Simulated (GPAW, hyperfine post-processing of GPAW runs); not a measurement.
# Cu(OH)2: isotropic lines and sites in a paramagnetic 1H spectrum

Calculated values: DFT, revPBE+U, plane-wave PAW, GPAW setups, collinear spin, scalar-relativistic (GPAW), contact and point-dipole shifts scaled to 320 K with Θ = 0 K (a pure Curie law); spin-only moments, above the ordering temperature.

```
Cu O H
1.0
     1.47856   -5.64126    0.00000
     1.47856    5.64126    0.00000
    -0.25296    0.00000    5.23789
Cu O H
2 4 4
Direct
  0.22991 0.87180 0.78868
  0.87180 0.22991 0.28868
  0.83925 0.25396 0.70987
  0.25396 0.83925 0.20987
  0.60678 0.48835 0.77273
  0.48835 0.60678 0.27273
  0.93020 0.18419 0.77799
  0.18419 0.93020 0.27799
  0.57503 0.53802 0.93983
  0.53802 0.57503 0.43983
```

1H MAS at 9.4 T (400.2 MHz), 62.5 kHz, 320 K; contact and dipolar shift alone, no orbital or quadrupolar part; lines under 1.5 % of the strongest are left out. Lines of the NMR spectrum (strongest = 100):

| position (ppm) | intensity |
| --- | --- |
| -487.6 | 5.0 |
| -331.5 | 31 |
| -249.1 | 1.8 |
| -175.3 | 52 |
| -92.9 | 7.2 |
| -19.1 | 20 |
| 63.3 | 100 |
| 137.0 | 8.9 |
| 219.4 | 10 |
| 293.2 | 1.6 |

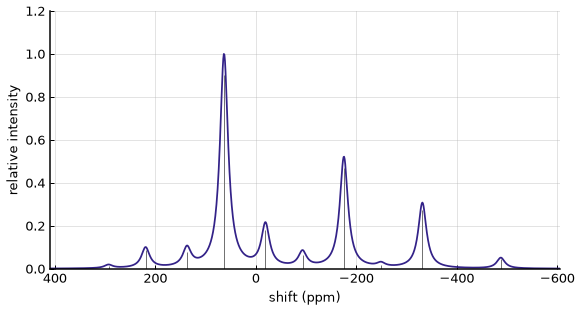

The NMR spectrum, broadened with Lorentzians of width 20 ppm; bars mark the lines.

**Question.** Which lines are isotropic ones rather than spinning sidebands, and which H atoms give them?

Sidebands are spaced by 156 ppm (the spinning rate over the resonance of 400.2 MHz). An isotropic line need not be the tallest: it is the area-weighted centre of its own family of sidebands, and the one that stays put when the rate is changed. Isotropic shifts: 63 ppm for atom 7 and the 1 atom equivalent to it (3 Cu through links of 103° (1) and 121° (2)), reduced anisotropy -168 ppm; -175 ppm for atom 9 and the 1 atom equivalent to it (2 Cu through links of 105° (2)), reduced anisotropy 354 ppm. The families' total areas stand as 1:1; where areas are equal the match rests on the calculation.

Run time: 2.7 min on 4 MPI ranks of Arm Neoverse V1, shared host (GPAW, SCF, revPBE+U, spin-polarised, CuH2O2, 10 atoms, k-mesh 7×7×4, cutoff 500 eV).

[Logs are printed without paths, hosts, clocks, repeated set-up lines and the standing remarks that a program may print on its own settings, such as how far it seeks lower states.]

[Hosts, paths, dates, database ids (printed as entryN), source tags and the programs' standing remarks are cut or masked in the printed files.]
